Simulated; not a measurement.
## Single-point calculation of SiCl$_{2}$F$_{2}$

- system: SiCl$_{2}$F$_{2}$
- method: RKS PBE0-D4/def2-SVP

The geometry comes from this level: PBE0-D4/def2-SVP.

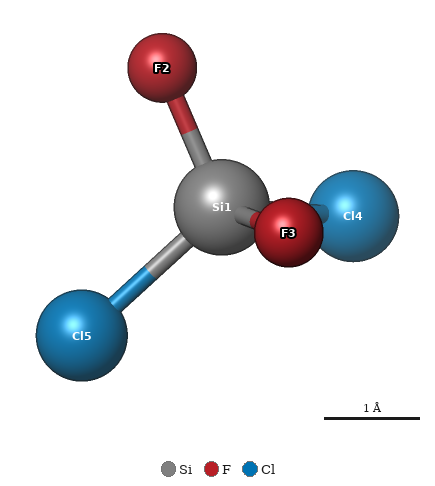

Figure 1. The input geometry (ball-and-stick view, seen at a tilt; atoms are numbered from 1 in the order of the input).

Input file:
```yaml
crystal:
  periodic: [false, false, false]
  atoms:
    - {symbol: Si, position_ang: [0.062104, -0.000259, 0.043267]}
    - {symbol: F, position_ang: [0.099275, -0.015235, 1.639720]}
    - {symbol: F, position_ang: [1.572677, 0.006943, -0.474797]}
    - {symbol: Cl, position_ang: [-0.869766, 1.674612, -0.588488]}
    - {symbol: Cl, position_ang: [-0.864290, -1.666061, -0.619713]}
basis:
  gaussian: {orbitals: def2-SVP, initial_orbitals: start.molden}
hamiltonian: {xc: pbe0, dispersion: d4}
output: {orbitals: {seedname: orbitals}}
```

Launch command:
```bash
dft run in.yaml --threads 4 --pin off --events-out ev --progress --plain --max-ram 3916MiB
```

Log:
```
Functional definition: PBE0
  name "PBE0"
  cite "Adamo & Barone, J. Chem. Phys. 110, 6158 (1999) doi:10.1063/1.478522"
  cite "Perdew, Burke & Ernzerhof, Phys. Rev. Lett. 77, 3865 (1996) doi:10.1103/PhysRevLett.77.3865"
  parent pbe
  parameter a = 0.25
  parameter kappa = 0.804
  parameter beta = 0.06672455060314922
  exchange = (1 - a)*pbe_x(kappa = kappa, mu = beta*pi^2/3) + a*exact_x
  correlation = pbe_c(beta = beta)
738 factors; integrals over basis functions are off by at most 6.4e-4 eV
mean field evaluation 1: about -38331.3896 eV, gradient 3.8e-1 eV
mean field evaluation 2: about -38331.4261 eV, gradient 2.2e-4 eV
mean field evaluation 4: about -38331.4261 eV, gradient 7.9e-6 eV
mean field evaluation 8: about -38331.3887 eV, gradient 8.0e-1 eV
mean field evaluation 16: about -38331.4261 eV, gradient 2.3e-4 eV
mean field -38331.42613812 eV, -1408.6539286019 hartree, gradient 7.9e-6 eV, S^2 0.000000; 1 other end points of the search recorded, 0 dependent functions left out
reference -38331.42615595 eV, -1408.6539292572 hartree; 33, 33 occupied and 49, 49 virtual orbitals, 738 factors
Total energy: -38331.56656207 eV, -1408.6590890871 hartree
```

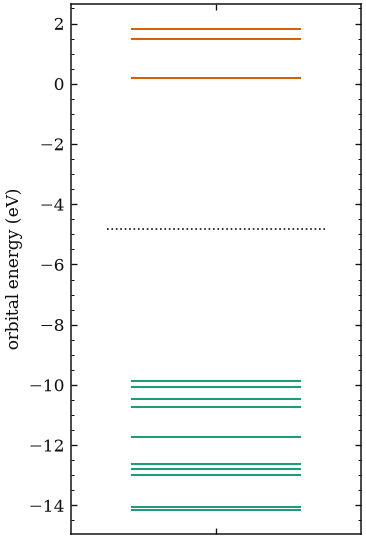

Figure 2. Orbital energies near the frontier; the dotted line parts filled from empty levels, and levels within 0.02 eV of each other stand side by side. Highest filled −9.86 eV, lowest empty 0.19 eV, 10.05 eV apart.

Key numbers:

| quantity | value |
| --- | --- |
| outcome | converged |
| total energy | −38331.5666 eV |
| mean-field energy | −38331.4262 eV |
| dispersion energy | −0.1404 eV |
| SCF solution under orbital rotations | stable |
| HOMO | −9.86 eV |
| LUMO | 0.19 eV |
| hardware | 4 threads of Arm Neoverse V2, 23 GiB of memory available, shared host |
| wall time | 0.75 s (CPU time 2.5 s) |
| peak memory | 0.14 GiB |
